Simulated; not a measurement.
# CoPtO2: a sublattice displacement scan

The task, for CoPtO2: map the energy as every Co atom is pushed off its site.

Computed with an electronic-structure code (DFT PBE+U, scalar-relativistic, plane waves, PAW, unless a step's input says otherwise).

2 further runs of the same task are left out: 2 set aside as unsound or not needed.

## (1) The starting structure

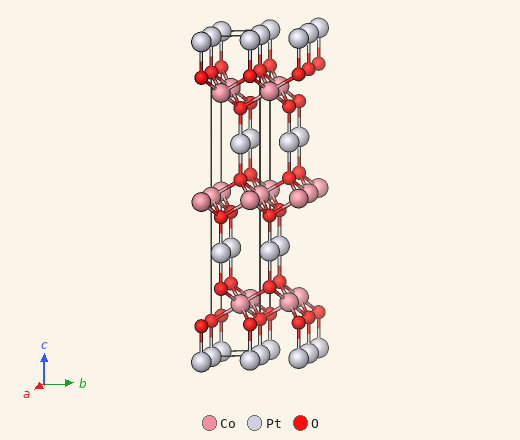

The starting structure, seen slightly off an axis (cobalt pink, platinum light grey, oxygen red). 2×2×1 cells are drawn. Atoms on the faces are drawn again on the opposite ones. The cell drawn here is the conventional one.

As a file:

```
Co Pt O
1.0
     1.42886    0.82495    5.96662
    -1.42886    0.82495    5.96662
     0.00000   -1.64991    5.96662
Co Pt O
1 1 2
Direct
  0.50000 0.50000 0.50000
  0.00000 0.00000 0.00000
  0.88803 0.88803 0.88803
  0.11197 0.11197 0.11197
```

It goes back to an entry of the Materials Project.

It is the result of an earlier relaxation at this level (volume 10.55 Å³/atom; gap on the mesh: none (metal)).

## (2) The reference: the undisturbed cell on the scan's mesh

Contents of input.yaml:

```yaml
crystal:
  lattice:
    - [1.4288596867, 0.8249525247, 5.9666182761]
    - [-1.4288596867, 0.8249525247, 5.9666182761]
    - [0.0, -1.6499050495, 5.9666182761]
  atoms:
    - { symbol: Co, position: [0.5, 0.5, 0.5] }
    - { symbol: Pt, position: [0.0, 0.0, 0.0] }
    - { symbol: O, position: [0.888026023, 0.888026023, 0.888026023] }
    - { symbol: O, position: [0.111973977, 0.111973977, 0.111973977] }
basis:
  ecutwfc: 420
kpoints:
  mp_grid: { grid: [18, 18, 18] }
hamiltonian:
  xc: pbe
  hubbard: { sites: [{ species: Co, l: d, u_eff: 3.32 }] }
scf:
  occupations: { method: gaussian, width: 0.15 }
output:
  forces: true
  stress: true
  eigenvalues: true
  write_density: true
  write_potential: true
  elf: true
  volumetric_format: npy
```

Launch:

```sh
$ dft run input.yaml --threads 1 --pin off --max-ram 2560MiB --backend cpu --events-out ev --progress --plain --runs-dir out
```

What it wrote:

```text
Warning: RAYON_NUM_THREADS=1 ignored (pool sized by the plan → 1); use --threads N
basis.fft_grid_basis auto: the FFT boxes are laid along the combinations [[1, -1, 0], [0, 1, 0], [0, -1, 1]] of the cell's own vectors, 2.858, 6.191 and 2.858 Å long. The dense box has 20×45×20 points. Along the cell's own vectors, as sized, it would have 45×45×45, 5.06 times as many. Of the 12 symmetry operations that the crystal satisfies within crystal.symmetry.tolerance (time reversal apart; of a slab, those that keep its plane) the dense box along the cell's own vectors carries 12, and the one as laid loses 8 of those. basis.fft_grid_basis: typed keeps the cell's own vectors: state it where this run's energies or levels are differenced outside the engine with another run's, or held beside a run that keeps those vectors. Those combinations have planes normal to reciprocal vector 3, as the cell's own vectors have. Each planar average written beside output.write_density, output.write_potential has a row for each plane of the box: 20. The volumetric files lie along those combinations, not along the cell's own vectors: a cube or XSF file states them, and fields.json those of NumPy files.
Co: projections on atomic orbitals take those of the free atom [Ne] 3s2 3p6 3d7 4s2, of charge +0.00 (hamiltonian.pseudopotentials.projection_atoms); the dataset's partial waves leave at most 1.4e-6 of an orbital's norm unspanned inside its sphere
Pt: projections on atomic orbitals take those of the free atom [Kr 4d10 4f14] 5s2 5p6 5d9 6s1, of charge +0.00 (hamiltonian.pseudopotentials.projection_atoms); the dataset's partial waves leave at most 9.1e-5 of an orbital's norm unspanned inside its sphere
O: projections on atomic orbitals take those of the free atom [He] 2s2 2p4, of charge +0.00 (hamiltonian.pseudopotentials.projection_atoms); the dataset's partial waves leave at most 1.9e-8 of an orbital's norm unspanned inside its sphere
Engine: dft, x86_64-unknown-linux-gnu
Pseudopotentials: kind: paw
Pseudopotential: Co, paw, valence charge 17, recommended cutoff 420 eV (normal), Co.paw
Pseudopotential: Pt, paw, valence charge 18, recommended cutoff 420 eV (normal), Pt.paw
Pseudopotential: O, paw, valence charge 6, recommended cutoff 420 eV (normal), O.paw
Functional definition: PBE
  parameter kappa = 0.804
  parameter beta = 0.06672455060314922
  exchange = pbe_x(kappa = kappa, mu = beta*pi^2/3)
  correlation = pbe_c(beta = beta)
Crystal: 4 atoms, lattice volume = 42.199 Å³
Basis set: ecut = 420 eV, 835 PW (Γ), FFT grids on a1−a2, a2, −a2+a3, exchange–correlation on 40×90×40 points (8 copies of the dense FFT grid, shifted against one another)
Bands: 29, of which v1, the nominal top of the filled ones, is band 24 counted from 1 (23 counted from 0)
Symmetry: 12 space group operations
Space group: R-3m (ITA 166), of the structure as read, at distance tolerance 3.5e-5 Å
k-points: 580 of 5832
Non-local potential: Co, projectors of the file, l = 0: 3, l = 1: 2, l = 2: 3, l = 3: 1
Non-local potential: Pt, projectors of the file, l = 0: 3, l = 1: 2, l = 2: 2, l = 3: 1
Non-local potential: O, projectors of the file, l = 0: 2, l = 1: 2, l = 2: 1
PAW form: soft (Blöchl's): semilocal exchange-correlation on the pseudo side does not see the compensation charge
PAW one-centre angular grid: Co, 590 points (default); XC on 64 Gauss nodes
PAW one-centre angular grid: Pt, 590 points (default); XC on 64 Gauss nodes
PAW one-centre angular grid: O, 110 points (default); XC on 64 Gauss nodes
Initial density: superposition of atomic densities (chi_scale 0.1, normalization cell, long waves of neutral atoms under a Hubbard term (reshape's long-wave potential 0.27 eV rms, cloud 2.02 Å wide))
Initial wavefunctions: pseudopotential atomic-orbital guess
Functional: x = pbe(κ = 0.804, μ = 0.2195149727645171), c = pbe(β = 0.06672455060314922)
SCF iter   1: F=—  HF=-18787.834312 eV  |F-HF|=—  |Δ(HF+E_count)|=         —  Δρ=5.07e-1  dr2=1.48e2  ethr=3.10e-3  ⟨swp⟩=5.1  Hψ=57588  notcnv=0
preconditioner: auto → Kerker (q_TF=auto, 2.778 Å⁻¹)  [metal: Δε(μ)=0.003 eV  Ē_g=11.229 eV  σ=0.150 eV  W_gap=0.01  n_scr=16 (ndim 8)  ℏωp=31.8 eV  f_vac=0.000  D(μ)=3.25/eV (n_scr^D=36)]
SCF iter   2: F=—  HF=-18796.787447 eV  |F-HF|=—  |Δ(HF+E_count)|=    8.95e0  Δρ=7.75e-1  dr2=2.22e2  ethr=3.10e-3  ⟨swp⟩=4.0  Hψ=44614  notcnv=0  defer=311
SCF iter   3: F=—  HF=-18782.815619 eV  |F-HF|=—  |Δ(HF+E_count)|=    1.40e1  Δρ=3.44e-1  dr2=3.98e1  ethr=3.10e-3  ⟨swp⟩=4.0  Hψ=42348  notcnv=0  defer=25
SCF iter   4: F=—  HF=-18780.446364 eV  |F-HF|=—  |Δ(HF+E_count)|=    2.37e0  Δρ=5.89e-2  dr2=4.41e-1  ethr=3.10e-3  ⟨swp⟩=3.0  Hψ=39218  notcnv=0  defer=580
SCF iter   5: F=—  HF=-18780.860366 eV  |F-HF|=—  |Δ(HF+E_count)|=   4.14e-1  Δρ=6.50e-2  dr2=1.47e0  ethr=9.39e-4  ⟨swp⟩=3.0  Hψ=36722  notcnv=0  defer=646
SCF iter   6: F=—  HF=-18780.669753 eV  |F-HF|=—  |Δ(HF+E_count)|=   1.91e-1  Δρ=2.07e-2  dr2=1.05e-1  ethr=9.39e-4  ⟨swp⟩=2.0  Hψ=30753  notcnv=0  defer=674
SCF iter   7: F=—  HF=-18780.717601 eV  |F-HF|=—  |Δ(HF+E_count)|=   4.78e-2  Δρ=1.10e-2  dr2=6.96e-2  ethr=2.23e-4  ⟨swp⟩=2.1  Hψ=26807  notcnv=0  defer=659
SCF iter   8: F=—  HF=-18780.716061 eV  |F-HF|=—  |Δ(HF+E_count)|=   1.54e-3  Δρ=4.56e-3  dr2=2.70e-2  ethr=1.48e-4  ⟨swp⟩=1.0  Hψ=17257  notcnv=0  defer=640
SCF iter   9: F=—  HF=-18780.714656 eV  |F-HF|=—  |Δ(HF+E_count)|=   1.40e-3  Δρ=4.79e-3  dr2=1.90e-2  ethr=5.75e-5  ⟨swp⟩=1.0  Hψ=16171  notcnv=0  defer=640
SCF iter  10: F=—  HF=-18780.712003 eV  |F-HF|=—  |Δ(HF+E_count)|=   2.65e-3  Δρ=3.22e-3  dr2=6.67e-3  ethr=4.04e-5  ⟨swp⟩=1.0  Hψ=16309  notcnv=0  defer=632
SCF iter  11: F=—  HF=-18780.711129 eV  |F-HF|=—  |Δ(HF+E_count)|=   8.74e-4  Δρ=9.16e-4  dr2=2.23e-4  ethr=1.42e-5  ⟨swp⟩=1.1  Hψ=17048  notcnv=0  defer=623
SCF iter  12: F=—  HF=-18780.711130 eV  |F-HF|=—  |Δ(HF+E_count)|=   1.73e-6  Δρ=1.88e-4  dr2=1.73e-5  ethr=4.75e-7  ⟨swp⟩=2.3  Hψ=25395  notcnv=0  defer=569
SCF iter  13: F=—  HF=-18780.711129 eV  |F-HF|=—  |Δ(HF+E_count)|=   1.09e-6  Δρ=9.21e-5  dr2=2.78e-6  ethr=3.68e-8  ⟨swp⟩=1.2  Hψ=16705  notcnv=0  defer=569
SCF iter  14: F=—  HF=-18780.711129 eV  |F-HF|=—  |Δ(HF+E_count)|=   8.37e-8  Δρ=3.12e-5  dr2=2.80e-7  ethr=5.91e-9  ⟨swp⟩=2.2  Hψ=21512  notcnv=0  defer=569
SCF iter  15: F=-18780.711129 eV  HF=-18780.711129 eV  |F-HF|=1.04e-9  |Δ(HF+E_count)|=   1.05e-8  Δρ=4.51e-6  dr2=9.48e-9  ethr=2.13e-10  ⟨swp⟩=13.1  Hψ=116275  notcnv=0
SCF 1 converged in 15 iterations: F = -18780.711129 eV  dr2 = 9.48e-9
SCF converged after 15 iterations
Free energy (F): -18780.711129 eV
Harris-Foulkes:  -18780.711129 eV  (|F-HF|=1.04e-9)
Internal energy: -18780.705357 eV  (E = F + TS)
E sigma→0 (E₀):  -18780.708243 eV
Entropy (-TS):   -0.005773 eV (-1.443 meV/atom)
Fermi energy:    15.879425 eV
--- Per-component energies (eV) ---
  E_band       = -508.482140
  E_kinetic    = 1435.736559
  E_local      = -5754.881015  (includes V_loc(G=0)·N_el)
  E_nonlocal   = 751.505774
  E_hartree    = 2301.638525
  E_xc         = -565.657494
  E_vxc        = -692.895597  (∫ρ·V_xc dr)
  E_hubbard    = 1.643952  (on-site DFT+U / exact-exchange correction)
  E_vhub       = -8.975154  (the Hubbard potential's part of the band-sum identity)
  E_paw        = -11282.459267  (= ΣΔE_a)
  E_vpaw       = -842.258728  (= ΣTr[D̂ρ^β])
  E_aug_tail   = 0.005048  (compensation charges beyond the density's cutoff)
  E_ewald      = -5668.237439
  E_smearing   = -0.005773  (= −TS)
  E_closure    = -0.000000  (closes the sum)
  Σ components = -18780.711129   (vs F -18780.711129, Δ=0.00e0)
--- Forces (eV/Å), atoms counted from 1 ---
  atom   1  Co    -0.00000000     0.00000000    -0.00000000
  atom   2  Pt    -0.00000000     0.00000000    -0.00000000
  atom   3  O     -0.00000000    -0.00000000     0.00066811
  atom   4  O      0.00000000     0.00000000    -0.00066811
  max |Σ_I F_I| component: 3.68e-30 eV/Å
--- Stress (GPa, compression-positive) ---
        0.034456       0.000000      -0.000000
        0.000000       0.034456       0.000000
       -0.000000       0.000000      -0.017856
  P = ⅓ Tr σ = 0.0170 GPa (0.170 kbar)
--- Band table (eV; the first three rows and the last of 580) ---
  k-point 0: bands = ["-82.6840", "-79.8650", "-43.1528", "-43.1528", "-43.0909", "-37.3016", "-36.5734", "-36.5734", "-5.3922", "-3.5394", "6.3265", "9.1226", "9.5636", "9.5636", "11.5355", "12.5788", "12.5788", "12.7492", "12.7492", "12.9276", "12.9276", "12.9961", "14.3570", "14.3570", "17.8564", "17.8564", "18.6405", "21.4536", "24.6804"]
  k-point 1: bands = ["-82.6836", "-79.8647", "-43.1548", "-43.1533", "-43.0906", "-37.3007", "-36.5811", "-36.5753", "-5.3576", "-3.5354", "6.3738", "9.2075", "9.4481", "9.5874", "11.6310", "12.2747", "12.3597", "12.8269", "12.8907", "12.9158", "12.9966", "13.0748", "14.2790", "14.3798", "17.7842", "17.8328", "18.6969", "21.6401", "24.7641"]
  k-point 2: bands = ["-82.6824", "-79.8642", "-43.1606", "-43.1547", "-43.0897", "-37.2981", "-36.6032", "-36.5808", "-5.2560", "-3.5243", "6.5099", "9.1708", "9.4493", "9.6564", "11.7588", "11.8378", "12.0514", "12.7422", "12.8665", "13.0779", "13.1933", "13.1935", "14.0927", "14.4458", "17.5985", "17.7673", "18.8446", "22.1442", "25.0092"]
  k-point 579: bands = ["-82.6839", "-79.8648", "-43.1528", "-43.1528", "-43.0909", "-37.3016", "-36.5734", "-36.5734", "-5.1483", "-3.9198", "7.7864", "8.8248", "9.5002", "9.6974", "9.6974", "12.0380", "12.0380", "12.6902", "12.6902", "12.8931", "12.8931", "13.7191", "15.2379", "15.2379", "17.4559", "17.4559", "19.9928", "20.3837", "24.5325"]
Occupation matrices written to <dir>
```

Run time: 45 s. Hardware: 1 thread of Intel Xeon 6975P-C (Granite Rapids), shared host; peak memory 1.2 GiB.

The maps below are laid out on this run's own conventional cell (a, b, c = 2.858, 2.858, 17.900 Å).

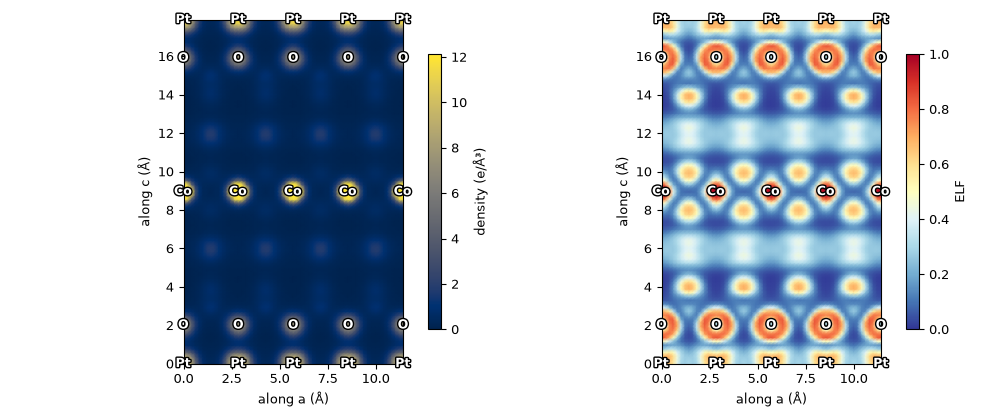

Density (left) and ELF (right) in a lattice plane of the grid's cell (edges 2.86 and 17.90 Å, at 0.000 of the third edge), which holds Co and Pt and O. Only atoms in the plane are labelled; the density scale stops at 12.12 e/Å³. Both are smooth fields of the valence electrons: close to the nuclei they are not physical.

Outside the cores ELF peaks at 0.88 on the O–Co line, 0.6 Å from O; 0.85 in the shell around O, 0.6 Å from O; 0.84 on the O–Pt line, 0.6 Å from O.

Reference values: F = -18780.7111 eV; pressure 0.02 GPa; largest force 0.001 eV/Å; gap on the mesh none (metal).

## (3) The scan: a sublattice displacement scan

Every Co atom is moved by x along the Cartesian unit vector (-0.745, -0.430, 0.510); the cell and all other atoms stay fixed. Forces below are components along that vector, summed over the moved atoms.

## (4) x = -0.200 Å

input.yaml, as its differences from that of step 2:

```diff
@@ -6,3 +6,3 @@
   atoms:
-    - { symbol: Co, position: [0.5, 0.5, 0.5] }
+    - { symbol: Co, position: [0.5637974064, 0.4595488455, 0.4595488455] }
     - { symbol: Pt, position: [0.0, 0.0, 0.0] }
@@ -23,5 +23 @@
   eigenvalues: true
-  write_density: true
-  write_potential: true
-  elf: true
-  volumetric_format: npy
```

Launch:

```sh
$ dft run input.yaml --threads 1 --pin off --max-ram 2560MiB --backend cpu --events-out ev --progress --plain --runs-dir out
```

What it wrote (excerpt; [...] marks lines left out):

```text
Warning: RAYON_NUM_THREADS=1 ignored (pool sized by the plan → 1); use --threads N
[...]
Co: projections on atomic orbitals take those of the free atom [Ne] 3s2 3p6 3d7 4s2, of charge +0.00 (hamiltonian.pseudopotentials.projection_atoms); the dataset's partial waves leave at most 1.4e-6 of an orbital's norm unspanned inside its sphere
Pt: projections on atomic orbitals take those of the free atom [Kr 4d10 4f14] 5s2 5p6 5d9 6s1, of charge +0.00 (hamiltonian.pseudopotentials.projection_atoms); the dataset's partial waves leave at most 9.1e-5 of an orbital's norm unspanned inside its sphere
O: projections on atomic orbitals take those of the free atom [He] 2s2 2p4, of charge +0.00 (hamiltonian.pseudopotentials.projection_atoms); the dataset's partial waves leave at most 1.9e-8 of an orbital's norm unspanned inside its sphere
[...]
[... 1 set-up line as earlier in the session ...]
[...]
SCF iter   1: F=—  HF=-18787.326335 eV  |F-HF|=—  |Δ(HF+E_count)|=         —  Δρ=5.08e-1  dr2=1.49e2  ethr=3.10e-3  ⟨swp⟩=5.1  Hψ=153929  notcnv=0
[...]
SCF iter  16: F=-18780.135372 eV  HF=-18780.135372 eV  |F-HF|=5.06e-9  |Δ(HF+E_count)|=   1.92e-8  Δρ=4.18e-6  dr2=8.41e-9  ethr=2.13e-10  ⟨swp⟩=2.8  Hψ=163175  notcnv=0
[...]
SCF converged after 16 iterations
Free energy (F): -18780.135372 eV
[...]
E sigma→0 (E₀):  -18780.132419 eV
Entropy (-TS):   -0.005907 eV (-1.477 meV/atom)
Fermi energy:    15.872322 eV
[...]
--- Forces (eV/Å), atoms counted from 1 ---
  atom   1  Co    -4.27801277    -2.46991182     3.46029970
  atom   2  Pt    -0.22823587    -0.13177204    -0.36410368
  atom   3  O      1.31574762     0.75964724    -0.89950346
  atom   4  O      3.19049662     1.84203408    -2.19671828
[...]
--- Stress (GPa, compression-positive) ---
        8.052923       4.082487      -4.680501
        4.082487       3.338872      -2.702289
       -4.680502      -2.702289       3.814906
  P = ⅓ Tr σ = 5.0689 GPa (50.689 kbar)
--- Band table (eV; the first three rows and the last of 1550) ---
[...]
Occupation matrices written to <dir>
```

Run time: 3 min. Hardware: 1 thread of Intel Xeon 6975P-C (Granite Rapids), shared host; peak memory 2.7 GiB.

## (5) x = 0.150 Å

input.yaml, as its differences from that of step 4:

```diff
@@ -6,3 +6,3 @@
   atoms:
-    - { symbol: Co, position: [0.5637974064, 0.4595488455, 0.4595488455] }
+    - { symbol: Co, position: [0.4521519452, 0.5303383658, 0.5303383658] }
     - { symbol: Pt, position: [0.0, 0.0, 0.0] }
```

Launch:

```sh
$ dft run input.yaml --threads 1 --pin off --max-ram 2560MiB --backend cpu --events-out ev --progress --plain --runs-dir out
```

What it wrote (excerpt; [...] marks lines left out):

```text
Warning: RAYON_NUM_THREADS=1 ignored (pool sized by the plan → 1); use --threads N
[...]
Co: projections on atomic orbitals take those of the free atom [Ne] 3s2 3p6 3d7 4s2, of charge +0.00 (hamiltonian.pseudopotentials.projection_atoms); the dataset's partial waves leave at most 1.4e-6 of an orbital's norm unspanned inside its sphere
Pt: projections on atomic orbitals take those of the free atom [Kr 4d10 4f14] 5s2 5p6 5d9 6s1, of charge +0.00 (hamiltonian.pseudopotentials.projection_atoms); the dataset's partial waves leave at most 9.1e-5 of an orbital's norm unspanned inside its sphere
O: projections on atomic orbitals take those of the free atom [He] 2s2 2p4, of charge +0.00 (hamiltonian.pseudopotentials.projection_atoms); the dataset's partial waves leave at most 1.9e-8 of an orbital's norm unspanned inside its sphere
[...]
[... 1 set-up line as earlier in the session ...]
[...]
SCF iter   1: F=—  HF=-18787.556776 eV  |F-HF|=—  |Δ(HF+E_count)|=         —  Δρ=5.08e-1  dr2=1.49e2  ethr=3.10e-3  ⟨swp⟩=5.1  Hψ=153747  notcnv=0
[...]
SCF iter  16: F=-18780.393437 eV  HF=-18780.393437 eV  |F-HF|=2.94e-9  |Δ(HF+E_count)|=   1.12e-8  Δρ=3.29e-6  dr2=6.39e-9  ethr=2.13e-10  ⟨swp⟩=2.5  Hψ=156600  notcnv=0
[...]
SCF converged after 16 iterations
Free energy (F): -18780.393437 eV
[...]
E sigma→0 (E₀):  -18780.390522 eV
Entropy (-TS):   -0.005830 eV (-1.457 meV/atom)
Fermi energy:    15.875776 eV
[...]
--- Forces (eV/Å), atoms counted from 1 ---
  atom   1  Co     3.08993424     1.78397437    -2.49047350
  atom   2  Pt     0.18304416     0.10568060     0.27243980
  atom   3  O     -2.14981621    -1.24119697     1.46668604
  atom   4  O     -1.12315380    -0.64845315     0.75134749
[...]
--- Stress (GPa, compression-positive) ---
        4.450297       2.231935      -2.562724
        2.231935       1.873080      -1.479589
       -2.562725      -1.479590       2.115172
  P = ⅓ Tr σ = 2.8128 GPa (28.128 kbar)
--- Band table (eV; the first three rows and the last of 1550) ---
[...]
Occupation matrices written to <dir>
```

Wall time 3 min (1 thread of Intel Xeon 6975P-C (Granite Rapids), shared host); peak memory 2.7 GiB.

(Continued in part 2 of 2.)
